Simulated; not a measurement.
# Single-point calculation of BP

- system: BP (C2, 2 atoms in the cell)
- method: DFT r2SCAN, scalar-relativistic, plane waves, PAW, no spin polarisation

The structure derives from an entry of the Crystallography Open Database. Figures and captions count atoms from 1; the log counts them from 0 in places.

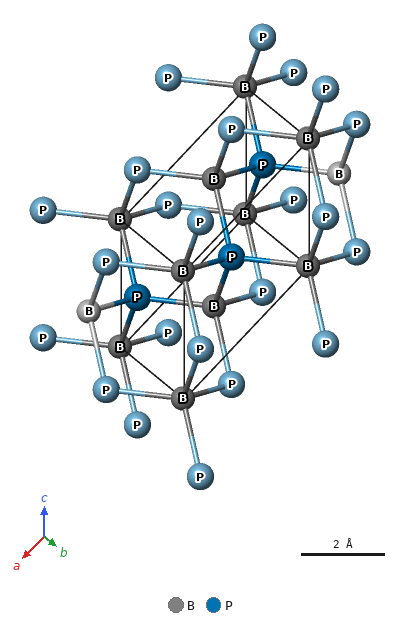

The structure as given in the input (ball-and-stick view of the cell 2 times as large as that of the calculation, set on its symmetry axes, seen at an oblique angle; neighbours outside the cell are drawn fainter). Near neighbours in the crystal (not all of them lie inside the picture): B has 4 P at 1.90 to 2.04 Å; P has 4 B at 1.90 to 2.04 Å.

Summary:

- outcome: converged
- space group (tolerance 0.01 Å): C2 (5)
- electrons treated: 8
- free energy: −916.4577 eV
- Fermi energy: 10.238 eV
- gap on the k-point mesh: none (metallic)
- pressure: 1.57 GPa
- largest force (length of the vector): 2.445 eV/Å
- hardware: 1 thread of Intel Xeon (Granite Rapids), 192 GiB of memory available, shared host
- wall time: 9.9 s
- peak memory: 0.47 GiB

The input:
```yaml
crystal:
  lattice:
    - [0.0, 2.3741948724, 2.2153027822]
    - [2.2153027822, 0.0, 2.2153027822]
    - [2.2153027822, 2.3741948724, 0.0]
  atoms:
    - { symbol: B, position: [0.0213378778, -0.0213378778, -0.0213378778] }
    - { symbol: P, position: [0.7425529725, 0.7574470275, 0.7574470275] }
basis:
  ecutwfc: 520.0
kpoints:
  mp_grid: { grid: [10, 10, 10] }
hamiltonian:
  xc: r2scan
scf:
  occupations: { method: gaussian, width: 0.05 }
output:
  forces: true
  stress: true
  eigenvalues: true
  write_density: true
  write_potential: true
  elf: true
  volumetric_format: npy
```

Launch command:
```bash
dft run input.yaml --threads 1 --pin off --max-ram 2048MiB --backend cpu --events-out ev --progress --plain --runs-dir out
```

Output:
```
Engine: dft, x86_64-unknown-linux-gnu
Pseudopotentials: kind: paw
Pseudopotential: B, paw, valence charge 3, recommended cutoff 500 eV (meta_gga), B.paw
Pseudopotential: P, paw, valence charge 5, recommended cutoff 500 eV (meta_gga), P.paw
Functional definition: r2SCAN
  parameter k0 = 0.174
  parameter k1 = 0.065
  parameter a1 = 4.9479
  exchange = r2scan_x(k0 = k0, k1 = k1, a1 = a1)
  correlation = r2scan_c
Crystal: 2 atoms, lattice volume = 23.303 Å³
Basis set: ecut = 520 eV, 617 PW (Γ), exchange–correlation on 100×96×100 points (64 copies of the dense FFT grid, shifted against one another)
Bands: 8, of which v1, the nominal top of the filled ones, is band 4 counted from 1 (3 counted from 0)
Symmetry: 2 space group operations
Space group: C2 (ITA 5), of the structure as read, at distance tolerance 2.9e-5 Å
k-points: 282 of 1000 (time reversal used)
Non-local potential: B, projectors of the file, l = 0: 2, l = 1: 2, l = 2: 1
Non-local potential: P, projectors of the file, l = 0: 2, l = 1: 2, l = 2: 2
PAW form: soft (Blöchl's): semilocal exchange-correlation on the pseudo side does not see the compensation charge
PAW frozen core: B, regenerated for the run's functional (the file was generated under x = pbe(κ = 0.804, μ = 0.2195149727645171), c = pbe(β = 0.06672455060314922))
PAW frozen core: P, regenerated for the run's functional (the file was generated under x = pbe(κ = 0.804, μ = 0.2195149727645171), c = pbe(β = 0.06672455060314922))
PAW one-centre angular grid: B, 302 points (default); XC on 160 Gauss nodes
PAW one-centre angular grid: P, 302 points (default); XC on 160 Gauss nodes
Initial density: superposition of atomic densities (neutral atoms: chi_scale 0, normalization atom), corrected by the library's trained network
Initial wavefunctions: pseudopotential atomic-orbital guess
Functional: x = r2scan, c = r2scan; τ floored in thin density (d = 2e-4 eV/Å³)
SCF iter   1: F=—  HF=-916.422268 eV  |F-HF|=—  |Δ(HF+E_count)|=         —  Δρ=4.50e-3  dr2=2.54e-3  dr2_τ=1.32e-1  ethr=1.77e-3  ⟨swp⟩=6.2  Hψ=21470  notcnv=0
preconditioner: auto → none  [insulator: Δε(μ)=0.460 eV  Ē_g=13.575 eV  σ=0.050 eV  W_gap=0.56  n_scr=0 (ndim 8)  ℏωp=21.8 eV  f_vac=0.000  D(μ)=0.07/eV (n_scr^D=0)  ε∞_Penn≈3.6]
SCF iter   2: F=—  HF=-916.457624 eV  |F-HF|=—  |Δ(HF+E_count)|=   3.54e-2  Δρ=2.99e-3  dr2=9.94e-4  dr2_τ=3.94e-5  ethr=3.17e-5  ⟨swp⟩=2.2  Hψ=6869  notcnv=0
SCF iter   3: F=—  HF=-916.457745 eV  |F-HF|=—  |Δ(HF+E_count)|=   1.21e-4  Δρ=8.60e-4  dr2=1.39e-4  dr2_τ=1.05e-5  ethr=1.24e-5  ⟨swp⟩=2.0  Hψ=3385  notcnv=0
SCF iter   4: F=—  HF=-916.457734 eV  |F-HF|=—  |Δ(HF+E_count)|=   1.19e-5  Δρ=2.07e-4  dr2=4.88e-6  dr2_τ=3.65e-7  ethr=1.74e-6  ⟨swp⟩=2.3  Hψ=3397  notcnv=0
SCF iter   5: F=—  HF=-916.457735 eV  |F-HF|=—  |Δ(HF+E_count)|=   1.12e-6  Δρ=3.80e-5  dr2=1.27e-7  dr2_τ=1.25e-8  ethr=6.10e-8  ⟨swp⟩=2.0  Hψ=3375  notcnv=0
SCF iter   6: F=-916.457735 eV  HF=-916.457735 eV  |F-HF|=6.74e-9  |Δ(HF+E_count)|=   1.98e-7  Δρ=6.10e-6  dr2=2.46e-9  dr2_τ=3.02e-10  ethr=1.25e-9  ⟨swp⟩=10.3  Hψ=16848  notcnv=0
SCF 1 converged in 6 iterations: F = -916.457735 eV  dr2 = 2.46e-9
  greatest PAW one-centre occupation: 0.774 electrons in one spin orbital (limit 2), on the P atom at site 1 (counted from 0), in its partial waves of l = 0
SCF converged after 6 iterations
Free energy (F): -916.457735 eV
Harris-Foulkes:  -916.457735 eV  (|F-HF|=6.74e-9)
Internal energy: -916.457648 eV  (E = F + TS)
E sigma→0 (E₀):  -916.457692 eV
Entropy (-TS):   -0.000087 eV (-0.043 meV/atom)
Fermi energy:    10.237843 eV
--- Per-component energies (eV) ---
  E_band       = 19.329933
  E_kinetic    = 121.660072
  E_local      = -66.613641  (includes V_loc(G=0)·N_el)
  E_nonlocal   = 44.266748
  E_hartree    = 16.922477
  E_xc         = -91.091000
  E_vxc        = -108.133861  (∫ρ·V_xc dr)
  E_paw        = -655.852875  (= ΣΔE_a)
  E_vpaw       = -10.637208  (= ΣTr[D̂ρ^β])
  E_aug_tail   = -0.000001  (compensation charges beyond the density's cutoff)
  E_vtau       = 4.942857  (kinetic-family band-sum trace: ∫τ·v_τ [+ j·A + Jᵃ·Aᵃ] dr)
  E_ewald      = -285.640142
  E_core_change = -0.109284  (= ΣΔE_core)
  E_smearing   = -0.000087  (= −TS)
  E_closure    = -0.000000  (closes the sum)
  Σ components = -916.457735   (vs F -916.457735, Δ=0.00e0)
--- Forces (eV/Å), atoms counted from 1 ---
  atom   1  B      2.44508293     0.00000000     0.00000000
  atom   2  P     -2.44506348    -0.00000000    -0.00000000
  max |Σ_I F_I| component: 1.94e-5 eV/Å
--- Stress (GPa, compression-positive) ---
        7.361603      -0.000000      -0.000000
       -0.000000     -11.904739       6.319187
       -0.000000       6.319187       9.267056
  P = ⅓ Tr σ = 1.5746 GPa (15.746 kbar)
--- Band table (eV; the first three rows and the last of 282) ---
  k-point 0: bands = ["-7.0424", "8.0471", "9.6237", "10.2565", "12.2758", "12.6826", "13.6864", "17.1282"]
  k-point 1: bands = ["-6.8537", "7.7691", "8.3618", "9.6045", "12.8106", "13.1969", "14.0816", "17.6861"]
  k-point 2: bands = ["-6.2961", "5.6943", "7.3453", "9.0388", "13.2947", "13.5363", "14.7711", "18.9426"]
  k-point 281: bands = ["-1.6575", "0.2881", "4.6647", "4.8160", "10.4665", "10.7628", "21.2344", "22.9630"]
```

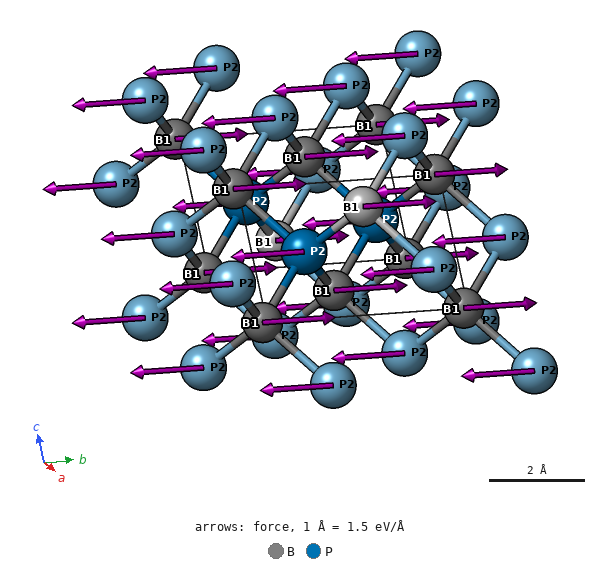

Forces on the atoms as pink arrows (ball-and-stick view of the cell 2 times as large as that of the calculation, set on its symmetry axes, seen slightly off an axis; neighbours outside the cell are drawn fainter; atoms are numbered from 1 in the order of the input). The largest act on B1 (2.45 eV/Å); P2 (2.45 eV/Å). The geometry is not a stationary point of this energy.

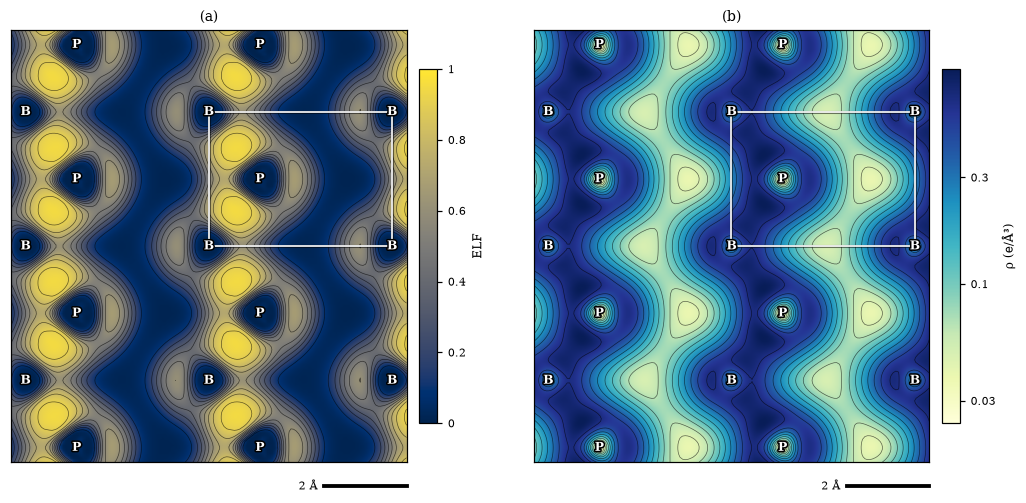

(a) ELF; (b) valence charge density (pseudo) on the (100) plane of the conventional cell. The section cuts through B and P sites. B–P (2.04 Å): ρ at the midpoint is about 0.81 e/Å³; the ELF peaks at about 0.95 between the atoms, which marks localised, shared-pair bonding. Away from the nuclei the density in this plane falls to 0.04 e/Å³ at its lowest. In a PAW calculation such maps are meaningful between the atoms, not at the nuclei.

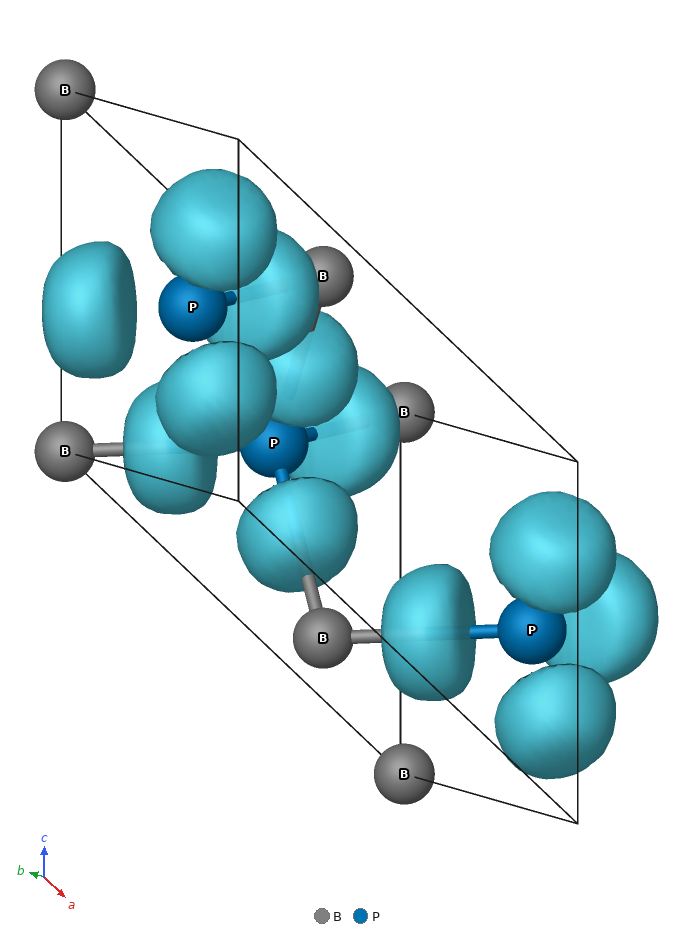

Isosurface of the electron localisation function at 0.8 (cyan), seen slightly off an axis. Core shells and regions of very low density are left out. Sticks mark near contacts. The outline is the cell set on symmetry axes. The ELF exceeds this value in eight regions between bonded B–P atoms (shared pairs), counted in one cell of 4 atoms.  Values along the shortest contacts: B–P (1.90 Å): the ELF peaks at about 0.95 between the atoms, as expected for localised, shared-pair bonding. B–P (2.04 Å): the ELF peaks at about 0.95 between the atoms, which marks a covalent bond.
